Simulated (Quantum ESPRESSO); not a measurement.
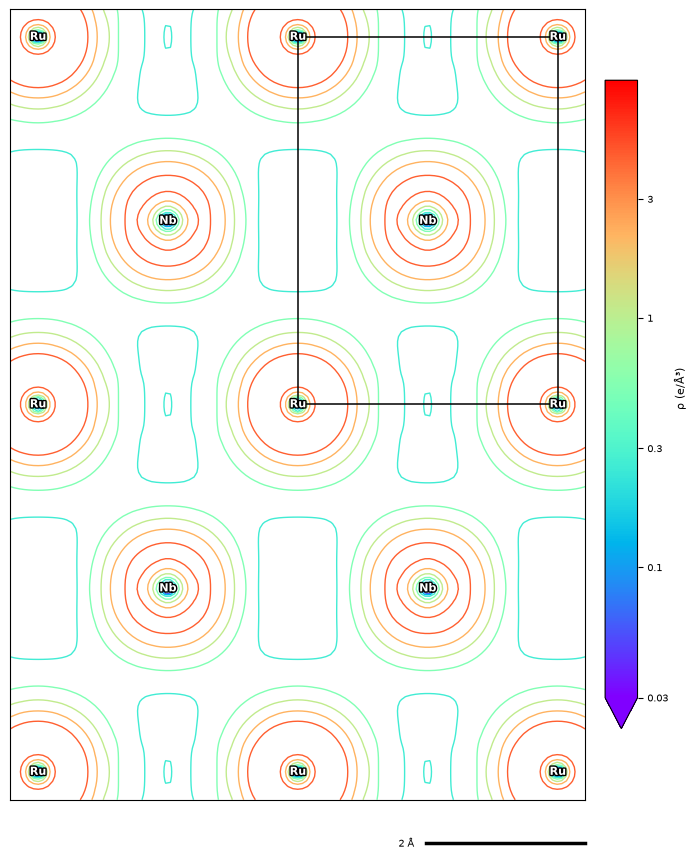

*NbRu. Valence pseudo-density on the (11̄0) plane of the conventional cell.*

Space group Pm-3m; computed pressure about −9 GPa in this cell.

All numbers below come from Quantum ESPRESSO Kohn-Sham DFT of a periodic cell, PBE, DFT+U, spin-orbit coupling, PseudoDojo 0.4 FR PBE standard in Quantum ESPRESSO.

In a pseudopotential calculation such maps are meaningful between the atoms, not at the nuclei.

Q: Describe what can be read from this map.

A:
- Atoms in the plane: Ru and Nb.
- Nb–Ru (2.83 Å): ρ at the midpoint is about 0.32 e/Å³.
- Between the atoms the lowest density in this plane is 0.15 e/Å³.

Timing: the PBE+U band structure with spin-orbit coupling behind this (2 atoms in its input) needed 5.2 min (wall time) on one thread of AMD EPYC 7R43 (Zen 3). The host was shared, so the time is rough. The version of Quantum ESPRESSO was 7.5.
